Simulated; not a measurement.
Single-point calculation of C$_{2}$H$_{4}$Si$_{2}$

The run: single-point calculation of C$_{2}$H$_{4}$Si$_{2}$. Method and program: RKS wB97M-V/def2-TZVPP.

The geometry comes from this level: PBE0-D4/def2-TZVP.

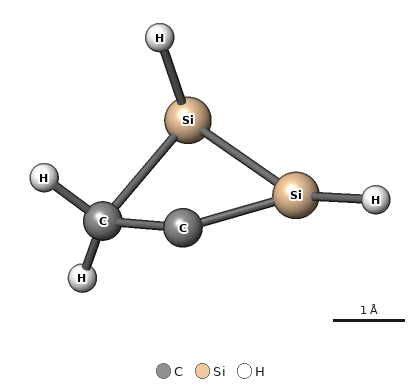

Fig. 1: The structure as given in the input (ball-and-stick view, seen at a tilt). Bond lengths as drawn: C–C 1.38 Å, C–H 1.09 Å, C–Si 1.69 to 2.09 Å, H–Si 1.48 to 1.52 Å and Si–Si 2.36 Å.

Input file:
```yaml
crystal:
  periodic: [false, false, false]
  atoms:
    - {symbol: C, position_ang: [-0.213920, -0.088106, -0.859175]}
    - {symbol: Si, position_ang: [-0.399387, 1.577075, -0.631194]}
    - {symbol: Si, position_ang: [0.069316, 0.405738, 1.363276]}
    - {symbol: C, position_ang: [-0.265936, -1.157912, 0.014805]}
    - {symbol: H, position_ang: [-0.228130, 2.655526, -1.628375]}
    - {symbol: H, position_ang: [1.592062, 0.381462, 1.286446]}
    - {symbol: H, position_ang: [-1.201232, -1.682285, 0.199376]}
    - {symbol: H, position_ang: [0.632818, -1.766721, 0.156841]}
basis:
  gaussian: {orbitals: def2-TZVPP}
hamiltonian: {xc: {name: wB97M-V}}
```

Run on 2 threads of Arm Neoverse V2, 95 GiB of memory available, shared host.

Launch command:
```bash
dft run in.yaml --threads 2 --pin off --events-out ev --progress --plain --max-ram 4352MiB
```

Output:
```
Functional definition: wB97M-V
  name "wB97M-V"
  cite "Mardirossian & Head-Gordon, J. Chem. Phys. 144, 214110 (2016) doi:10.1063/1.4952647"
  cite "Becke, J. Chem. Phys. 107, 8554 (1997) doi:10.1063/1.475007"
  cite "Vydrov & Van Voorhis, J. Chem. Phys. 133, 244103 (2010) doi:10.1063/1.3521275"
  # Of w^i u^j: cxij and so on, Table III.
  parameter omega = 0.3/bohr
  parameter cx = 0.15
  parameter cx01 = 1.007
  parameter cx10 = 0.259
  parameter css00 = 0.443
  parameter css04 = -1.437
  parameter css10 = -4.535
  parameter css20 = -3.390
  parameter css43 = 4.278
  parameter cos00 = 1.000
  parameter cos10 = 1.358
  parameter cos20 = 2.924
  parameter cos21 = -8.812
  parameter cos60 = -1.390
  parameter cos61 = 9.142
  parameter b = 6.0
  parameter c = 0.01
  gx(w, u) = 1 - cx + cx01*u + cx10*w
  gss(w, u) = css00 + css04*u^4 + css10*w + css20*w^2 + css43*w^4*u^3
  gos(w, u) = cos00 + cos10*w + (cos20 + cos21*u)*w^2 + (cos60 + cos61*u)*w^6
  exchange = spin_sum(e_x_unif_sr(omega)*gx(b97_w, b97_u_x)) + cx*exact_x_sr(omega) + exact_x_lr(omega)
  correlation = spin_sum(e_c_pw_mod_same_spin*gss(b97_w, b97_u_same))
      + integral(e_c_pw_mod_opposite_spin*gos(b97_w_opposite, b97_u_opposite)) + vv10(b, c)
1178 factors; their error is unknown
266 factors; integrals over basis functions are off by at most 1.2e-5 eV
mean field evaluation 1: about -17880.0287 eV, gradient 6.0e1 eV
mean field evaluation 2: about -17867.0043 eV, gradient 8.7e1 eV
mean field evaluation 4: about -17889.2647 eV, gradient 3.9e0 eV
mean field evaluation 8: about -17889.3175 eV, gradient 2.0e-1 eV
mean field evaluation 16: about -17889.3183 eV, gradient 1.3e-3 eV
mean field -17889.31832054 eV, -657.4203224644 hartree, gradient 3.5e-5 eV, S^2 0.000000; 0 other end points of the search recorded, 0 dependent functions left out
reference -17889.31836834 eV, -657.4203242209 hartree; 22, 22 occupied and 180, 180 virtual orbitals, 1178 factors
Total energy: -17889.31836834 eV, -657.4203242209 hartree
```

Results in brief:

```json
{"quantity": "outcome", "value": "converged"}
{"quantity": "total energy", "value": "−17889.3184 eV"}
{"quantity": "SCF solution under orbital rotations", "value": "stable"}
{"quantity": "wall time", "value": "12 s (CPU time 23 s)"}
{"quantity": "peak memory", "value": "0.47 GiB"}
```
